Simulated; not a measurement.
# Phonon dispersion of Rb by LDA, PBEsol and PBE

Rb in the cubic space group Im3̄m. Each set was computed at the lattice constants that its functional gives at zero pressure. All runs share their settings: phonons by linear response on a 4 × 4 × 4 mesh of wavevectors (a plane-wave cutoff of 420 eV and 16 × 16 × 16 k-points).

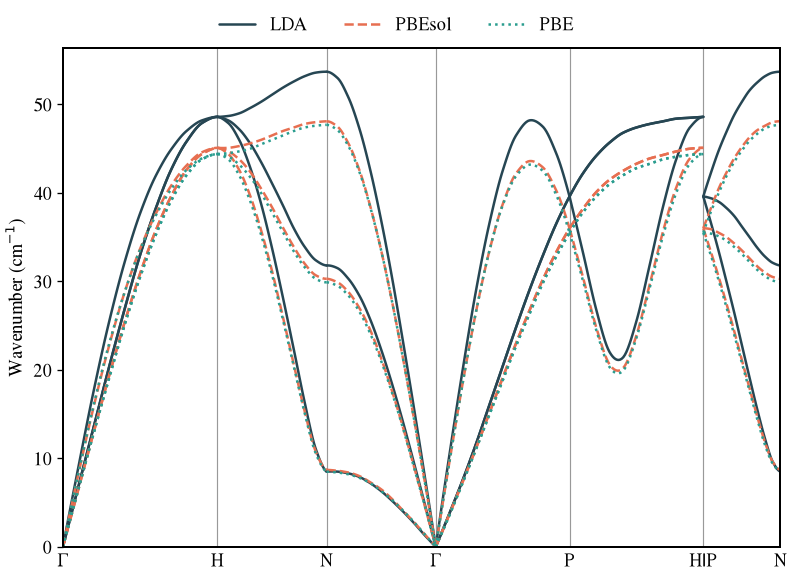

| functional | lattice constants | highest frequency on the path |
| --- | --- | --- |
| LDA | a = 5.374 Å | 53.7 cm⁻¹ |
| PBEsol | a = 5.605 Å | 48.1 cm⁻¹ |
| PBE | a = 5.667 Å | 47.7 cm⁻¹ |

LDA has the smallest cell and the highest top frequency, PBE the largest cell and the lowest: 17.2 % more volume goes with a top frequency 11.2 % lower. At H the lowest branch lies at 48.6 cm⁻¹ (LDA), 45.1 cm⁻¹ (PBEsol) and 44.4 cm⁻¹ (PBE).

Run times and hardware (DFPT phonons, Rb, 1 atom, k-mesh 16×16×16, cutoff 420 eV, q-mesh 4×4×4), on shared hosts:

| level | hardware | wall time |
| --- | --- | --- |
| LDA | 4 threads of Arm Neoverse V1 | 3.8 min |
| PBEsol | 4 threads of Intel Xeon Platinum 8488C (Sapphire Rapids) | 2.8 min |
| PBE | 4 threads of Arm Neoverse N1 | 13 min |
